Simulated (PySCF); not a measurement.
GW calculation, with input and output: C2H5NSSi

The run: GW calculation of C2H5NSSi. Method and program: G0W0 (B3LYP)/cc-pVDZ, RKS (PySCF 2.14.0).

The geometry comes from this level: GFN2-xTB.

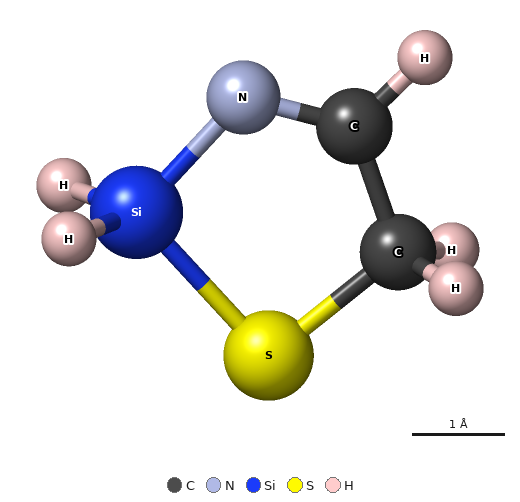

*The structure as given in the input (ball-and-stick view, seen at a tilt).*

## The input (calc.py)
```python
# C1=N[SiH2]SC1
from pyscf import gto, dft, gw

mol = gto.Mole()
mol.atom = [
    ('C', (-0.526700, 0.713540, 0.748700)),
    ('N', (-0.387070, -0.460770, 1.167190)),
    ('Si', (0.393870, -1.587740, 0.103820)),
    ('S', (0.720930, -0.184940, -1.509970)),
    ('C', (-0.065680, 1.179020, -0.592410)),
    ('H', (-1.008860, 1.457460, 1.378070)),
    ('H', (1.657260, -2.025150, 0.668200)),
    ('H', (-0.529210, -2.631910, -0.301160)),
    ('H', (0.656010, 1.990940, -0.486390)),
    ('H', (-0.910560, 1.549540, -1.176050)),
]
mol.max_memory = 1860
mol.verbose = 4
mol.basis = 'cc-pvdz'
mol.charge = 0
mol.build()

mf = dft.RKS(mol)
mf.xc = 'b3lyp'
mf.grids.level = 0
mf.conv_tol = 1e-10
mf.kernel()
if not mf.converged:
    mf = mf.newton().run(mf.mo_coeff, mf.mo_occ)

e_final = mf.e_tot
print('E(%s) = %.9f' % ('B3LYP', e_final))

nocc = mol.nelec[0]
orbs = list(range(max(0, nocc - 2), min(mol.nao, nocc + 2)))
mygw = gw.GW(mf, freq_int='ac')
mygw.orbs = orbs
mygw.kernel()
print('orbital   mean field (eV)   quasiparticle (eV)')
for p in orbs:
    print('%4d %12.4f %12.4f' % (p + 1, mf.mo_energy[p] * 27.211386, mygw.mo_energy[p] * 27.211386))
```

Machine: 1 thread of Arm Neoverse V2, 24 GiB of memory available, shared host.

Launch command:
```bash
OMP_NUM_THREADS=1 python calc.py
```

## Log
```
PySCF version 2.14.0

[INPUT] num. atoms = 10
[INPUT] num. electrons = 54
[INPUT] charge = 0
[INPUT] spin (= nelec alpha-beta = 2S) = 0
[INPUT] symmetry False subgroup None
[INPUT] Mole.unit = angstrom
[INPUT] Symbol           X                Y                Z      unit          X                Y                Z       unit  Magmom
[INPUT]  1 C     -0.526700000000   0.713540000000   0.748700000000 AA   -0.995318749808   1.348395178922   1.414837949462 Bohr   0.0
[INPUT]  2 N     -0.387070000000  -0.460770000000   1.167190000000 AA   -0.731456291035  -0.870729106416   2.205669435331 Bohr   0.0
[INPUT]  3 Si     0.393870000000  -1.587740000000   0.103820000000 AA    0.744306428682  -3.000393757017   0.196191366252 Bohr   0.0
[INPUT]  4 S      0.720930000000  -0.184940000000  -1.509970000000 AA    1.362360254983  -0.349485949477  -2.853429756310 Bohr   0.0
[INPUT]  5 C     -0.065680000000   1.179020000000  -0.592410000000 AA   -0.124117211861   2.228024895385  -1.119492653454 Bohr   0.0
[INPUT]  6 H     -1.008860000000   1.457460000000   1.378070000000 AA   -1.906469098029   2.754200237509   2.604174880479 Bohr   0.0
[INPUT]  7 H      1.657260000000  -2.025150000000   0.668200000000 AA    3.131767517197  -3.826978861163   1.262714996434 Bohr   0.0
[INPUT]  8 H     -0.529210000000  -2.631910000000  -0.301160000000 AA   -1.000061962381  -4.973589084504  -0.569109919674 Bohr   0.0
[INPUT]  9 H      0.656010000000   1.990940000000  -0.486390000000 AA    1.239679234976   3.762331330442  -0.919143889727 Bohr   0.0
[INPUT] 10 H     -0.910560000000   1.549540000000  -1.176050000000 AA   -1.720709019984   2.928206219059  -2.222412408795 Bohr   0.0

nuclear repulsion = 280.458251794387
number of shells = 40
number of NR pGTOs = 195
number of NR cGTOs = 103
basis = cc-pvdz
ecp = {}

******** <class 'pyscf.dft.rks.RKS'> ********
method = RKS
initial guess = minao
damping factor = 0
level_shift factor = 0
DIIS = <class 'pyscf.scf.diis.CDIIS'>
diis_start_cycle = 1
diis_space = 8
diis_damp = 0
SCF conv_tol = 1e-10
SCF conv_tol_grad = None
SCF max_cycles = 50
direct_scf = True
direct_scf_tol = 1e-13
XC library pyscf.dft.libxc version 7.0.0
    S. Lehtola, C. Steigemann, M. J.T. Oliveira, and M. A.L. Marques.,  SoftwareX 7, 1–5 (2018)
XC functionals = b3lyp
    P. J. Stephens, F. J. Devlin, C. F. Chabalowski, and M. J. Frisch.,  J. Phys. Chem. 98, 11623 (1994)
radial grids:
    Treutler-Ahlrichs [JCP 102, 346 (1995); DOI:10.1063/1.469408] (M4) radial grids

becke partition: Becke, JCP 88, 2547 (1988); DOI:10.1063/1.454033
pruning grids: <function nwchem_prune>
grids dens level: 0
symmetrized grids: False
atomic radii adjust function: <function treutler_atomic_radii_adjust>
small_rho_cutoff = 0
Set gradient conv threshold to 1e-05
Initial guess from minao.
tot grids = 9584
init E= -822.323213424668
  HOMO = -0.27932515411461  LUMO = -0.090732571165471  gap/eV = 5.13187
cycle= 1 E= -821.642090803933  delta_E= 0.681  |g|= 0.456  |ddm|= 2.97
  HOMO = -0.167442983194555  LUMO = 0.00667128728125466  gap/eV = 4.73789
cycle= 2 E= -821.544379398699  delta_E= 0.0977  |g|= 0.799  |ddm|= 1.18
  HOMO = -0.223303478730161  LUMO = -0.0242540633863606  gap/eV = 5.41641
cycle= 3 E= -821.690800599798  delta_E= -0.146  |g|= 0.125  |ddm|= 0.771
  HOMO = -0.239379072616797  LUMO = -0.0282371072204461  gap/eV = 5.74547
cycle= 4 E= -821.694859535603  delta_E= -0.00406  |g|= 0.0308  |ddm|= 0.152
  HOMO = -0.237743711030436  LUMO = -0.0267661321072525  gap/eV = 5.74099
cycle= 5 E= -821.695133183884  delta_E= -0.000274  |g|= 0.00875  |ddm|= 0.0436
  HOMO = -0.237190529241638  LUMO = -0.0270138667111381  gap/eV = 5.71920
cycle= 6 E= -821.695156586058  delta_E= -2.34e-05  |g|= 0.00252  |ddm|= 0.0111
  HOMO = -0.23740992479669  LUMO = -0.026873652144952  gap/eV = 5.72898
cycle= 7 E= -821.695158293561  delta_E= -1.71e-06  |g|= 0.000547  |ddm|= 0.00269
  HOMO = -0.237375813893862  LUMO = -0.0269164002408497  gap/eV = 5.72689
cycle= 8 E= -821.695158372127  delta_E= -7.86e-08  |g|= 0.000154  |ddm|= 0.000656
  HOMO = -0.237369853397035  LUMO = -0.0268931273800392  gap/eV = 5.72736
cycle= 9 E= -821.69515837759  delta_E= -5.46e-09  |g|= 5.16e-05  |ddm|= 0.00016
  HOMO = -0.237367908404996  LUMO = -0.0269016399959705  gap/eV = 5.72708
cycle= 10 E= -821.695158378338  delta_E= -7.48e-10  |g|= 9.97e-06  |ddm|= 7.15e-05
  HOMO = -0.237370195328158  LUMO = -0.0269010732873678  gap/eV = 5.72716
cycle= 11 E= -821.695158378351  delta_E= -1.27e-11  |g|= 5.78e-06  |ddm|= 1.55e-05
  HOMO = -0.237368343347143  LUMO = -0.0269011366650824  gap/eV = 5.72710
```

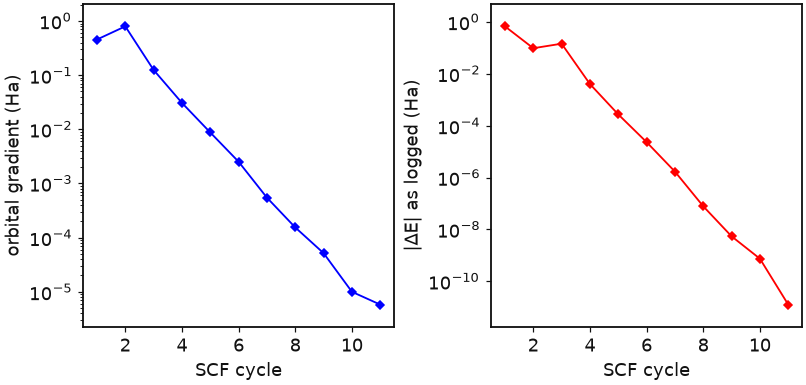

*Convergence of the self-consistent field: orbital gradient and size of the energy change against the SCF cycle.*

The residual falls almost steadily, with no more than small rises.

```
Extra cycle  E= -821.695158378347  delta_E= 3.87e-12  |g|= 7.57e-06  |ddm|= 1.3e-05
converged SCF energy = -821.695158378347
E(B3LYP) = -821.695158378

******** <class 'pyscf.gw.gw_ac.GWAC'> ********
method = GWAC
GW nocc = 27, nvir = 76
frozen orbitals = None
off-diagonal self-energy = False
GW density matrix = False
density-fitting for exchange = False
outcore for self-energy= False
broadening parameter = 5.000e-03
number of grids = 100
analytic continuation method = pade
imaginary frequency cutoff = 5.0
Pade points = 18
Pade step ratio = 0.667
use perturbative linearized QP eqn = False
QPE max iter = 100
QPE tolerance = 1.0e-06

Starting get_sigma_diag main loop with 100 frequency points.
   0    1    2    3    4    5    6    7    8    9   10   11
  12   13   14   15   16   17   18   19   20   21   22   23
  24   25   26   27   28   29   30   31   32   33   34   35
  36   37   38   39   40   41   42   43   44   45   46   47
  48   49   50   51   52   53   54   55   56   57   58   59
  60   61   62   63   64   65   66   67   68   69   70   71
  72   73   74   75   76   77   78   79   80   81   82   83
  84   85   86   87   88   89   90   91   92   93   94   95
  96   97   98   99
Finished get_sigma_diag main loop.

WARN: GW QP energies may not be sorted from min to max

orbital   mean field (eV)   quasiparticle (eV)
  26      -7.0231      -8.7231
  27      -6.4591      -8.3817
  28      -0.7320       1.9859
  29       0.1569       2.5998
```

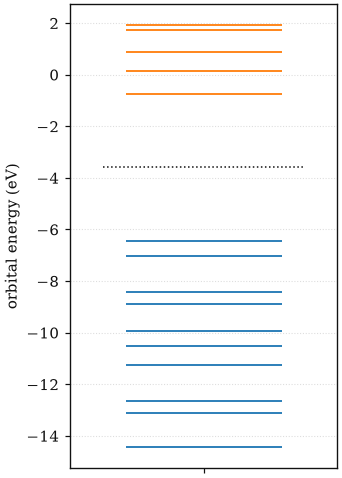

*Orbital energies near the frontier; the dotted line parts filled from empty levels, and levels within 0.02 eV of each other stand side by side.*

Highest filled −6.46 eV, lowest empty −0.73 eV, 5.73 eV apart.

## Results in brief

| quantity | value |
| --- | --- |
| outcome | converged |
| total energy | −821.695158 hartree |
| basis functions | 103 |
| HOMO | −6.46 eV |
| LUMO | −0.73 eV |
| dipole moment | 1.25 D |
| wall time | 7.8 s |
| peak memory | 0.42 GiB |
